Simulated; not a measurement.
# CH3BOS: trial inputs and their diagnosis

Aim: try 3 inputs for CH3BOS as typed, read how each ends, and find what has to change.

Computed with an electronic-structure code, Gaussian basis. Level: the settings change from run to run.

## Step 1: The relaxed structure

The structure was relaxed beforehand with PBE0-D4 in a triple-zeta def2 set.

SMILES `BSC=O`, 7 atoms, charge 0, spin multiplicity 1.

Atoms are counted from 1 here; the program's logs count them from 0.

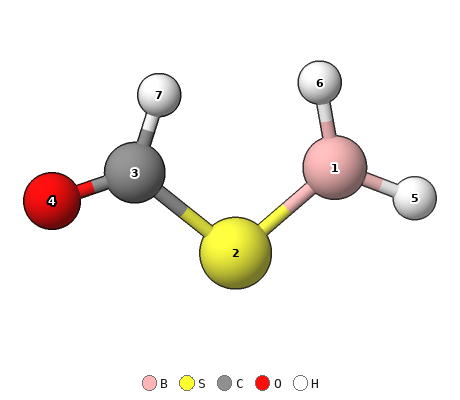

The geometry (boron pink, sulfur yellow, carbon grey, oxygen red, hydrogen white); atoms are numbered from 1 in the order of the file.

## Step 2: Input 1

The input, in.yaml:

```yaml
crystal:
  periodic: [false, false, false]
  atoms:
    - {symbol: B, position_ang: [0.354122, -0.500087, -1.226592]}
    - {symbol: S, position_ang: [-0.263466, 0.423884, 1.571826]}
    - {symbol: C, position_ang: [-0.313466, 0.423884, 1.271826]}
    - {symbol: O, position_ang: [-0.452409, 0.503597, 2.447576]}
    - {symbol: H, position_ang: [0.790714, -1.243938, -2.045443]}
    - {symbol: H, position_ang: [-0.141128, 0.550047, -1.504246]}
    - {symbol: H, position_ang: [-0.632445, 1.194402, 0.545143]}
basis:
  gaussian: {orbitals: cc-pVTZ}
hamiltonian: {xc: {name: SPW92}}
output: {forces: true}
```

Run with:

```console
$ dft run in.yaml --threads 2 --pin off --events-out ev --progress --plain --max-ram 4352MiB
```

Standard output:

```text
Functional definition: SPW92
  name "SPW92"
  cite "Dirac, Proc. Camb. Phil. Soc. 26, 376 (1930) doi:10.1017/S0305004100016108"
  cite "Slater, Phys. Rev. 81, 385 (1951) doi:10.1103/PhysRev.81.385"
  cite "Perdew & Wang, Phys. Rev. B 45, 13244 (1992) doi:10.1103/PhysRevB.45.13244"
  exchange = slater_x
  correlation = pw_c
991 factors; their error is unknown
mean field evaluation 1: about -13410.5316 eV, gradient 2.6e2 eV
mean field evaluation 2: about -12935.6119 eV, gradient 4.0e2 eV
mean field evaluation 4: about -13408.6805 eV, gradient 1.6e2 eV
mean field evaluation 8: about -13499.2488 eV, gradient 7.3e0 eV
mean field evaluation 16: about -13500.0716 eV, gradient 1.5e-5 eV
a density is far from that of the atoms, so the factors are made again for it
1149 factors; integrals over basis functions are off by at most 1.1e-3 eV
mean field evaluation 32: about -13500.0710 eV, gradient 8.7e-1 eV
mean field -13500.07134619 eV, -496.1184712953 hartree, gradient 5.6e-5 eV, S^2 0.000000; 0 other end points of the search recorded, 0 dependent functions left out
the calculation of the forces begins
reference -13500.07137976 eV, -496.1184725292 hartree; 19, 19 occupied and 147, 147 virtual orbitals, 1149 factors
Total energy: -13500.07137976 eV, -496.1184725292 hartree
Atom 0 at     0.354122    -0.500087    -1.226592 Å, force     0.107269     0.453707     0.885470 eV/Å
Atom 1 at    -0.263466     0.423884     1.571826 Å, force  1354.602358   -37.921695  7535.944464 eV/Å
Atom 2 at    -0.313466     0.423884     1.271826 Å, force -1303.824837    15.405601 -7741.388538 eV/Å
Atom 3 at    -0.452409     0.503597     2.447576 Å, force   -48.491572    18.468453   217.221142 eV/Å
Atom 4 at     0.790714    -1.243938    -2.045443 Å, force     0.038313    -0.454791    -0.266236 eV/Å
Atom 5 at    -0.141128     0.550047    -1.504246 Å, force     0.089385    -0.013576    -0.634604 eV/Å
Atom 6 at    -0.632445     1.194402     0.545143 Å, force    -2.520917     4.062301   -11.761698 eV/Å
Dipole moment:    -0.503081     0.346575     1.039352 e Å
```

Wall time 4.9 s (2 threads of Arm Neoverse V1, shared host).

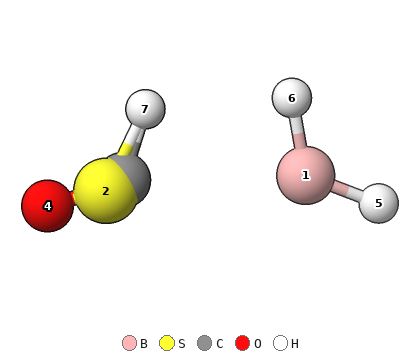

The geometry of this input.

Diagnosis: The run converged, but a converged run isn't a right one. One atom was put on top of another. The shortest distance is 0.30 Å (S2–C3), against 1.11 Å in the relaxed molecule. Its energy is no property of the relaxed molecule. To mend it, restore the atom's position.

## Step 3: Input 2

The input, in.yaml:

```yaml
crystal:
  periodic: [false, false, false]
  atoms:
    - {symbol: B, position_ang: [0.354122, -0.500087, -1.226592]}
    - {symbol: S, position_ang: [0.455911, -0.995806, 0.466036]}
    - {symbol: C, position_ang: [-0.313466, 0.423884, 1.271826]}
    - {symbol: O, position_ang: [-0.452409, 0.503597, 2.447576]}
    - {symbol: H, position_ang: [0.790714, -1.243938, -2.045443]}
    - {symbol: H, position_ang: [-0.141128, 0.550047, -1.504246]}
    - {symbol: H, position_ang: [-0.632445, 1.194402, 0.545143]}
basis:
  gaussian: {orbitals: def2-TZVPP, fitting: {mean_field: def2-universal-jkfit}, final_grid: {core_spheres: 20, valence_spheres: 16, degree: 47}}
hamiltonian: {xc: {name: PBE-QIDH}}
kpoints: {mp_grid: {grid: [2, 2, 2]}}
output: {forces: true}
```

The command is unchanged.

Standard output:

```text
Error: invalid value for `basis.gaussian`: such a run doesn't read kpoints; remove what it names
```

Run time: 0.05 s. Hardware: 2 threads of Arm Neoverse V1, shared host.

**Diagnosis.** Refused before any calculation. The input holds a key that doesn't belong there. To mend it, remove the key, or spell it as the input reference has it.

## Step 4: Input 3

The input, in.yaml:

```yaml
crystal:
  periodic: [false, false, false]
  atoms:
    - {symbol: B, position_ang: [0.354122, -0.500087, -1.226592]}
    - {symbol: S, position_ang: [0.455911, -0.995806, 0.466036]}
    - {symbol: C, position_ang: [-0.313466, 0.423884, 1.271826]}
    - {symbol: O, position_ang: [-0.452409, 0.503597, 2.447576]}
    - {symbol: H, position_ang: [0.790714, -1.243938, -2.045443]}
    - {symbol: H, position_ang: [-0.141128, 0.550047, -1.504246]}
    - {symbol: H, position_ang: [-0.632445, 1.194402, 0.545143]}
basis:
  gaussian: {orbitals: def2-TZVPPP}
hamiltonian: {xc: {name: SPW92}}
accuracy: high
output: {forces: true}
```

Same command.

Standard output:

```text
Error: <dir> can't be read: No such file or directory (os error 2)
```

Wall time 0.05 s (2 threads of Arm Neoverse V1, shared host).

Diagnosis: The run ended at the input check. Its message: «<dir> can't be read: No such file or directory (os error 2)» No basis of that name is known. Remedy: choose a basis that the program's library holds for every element.

## Step 5: How the tries ended

```csv
input,level,ended,cause,time
1,SPW92/cc-pVTZ,converged,one atom was put on top of another,4.9 s
2,PBE-QIDH/def2-TZVPP,refused,the input holds a key that doesn't belong there,0.05 s
3,SPW92/def2-TZVPPP,refused,no basis of that name is known,0.05 s
```

**Reading.** 1 converged, 2 refused. A refusal costs next to no computing time. The dangerous case is the input that converges on a wrong geometry, charge, spin, basis or grid: often only a look at the input shows it.
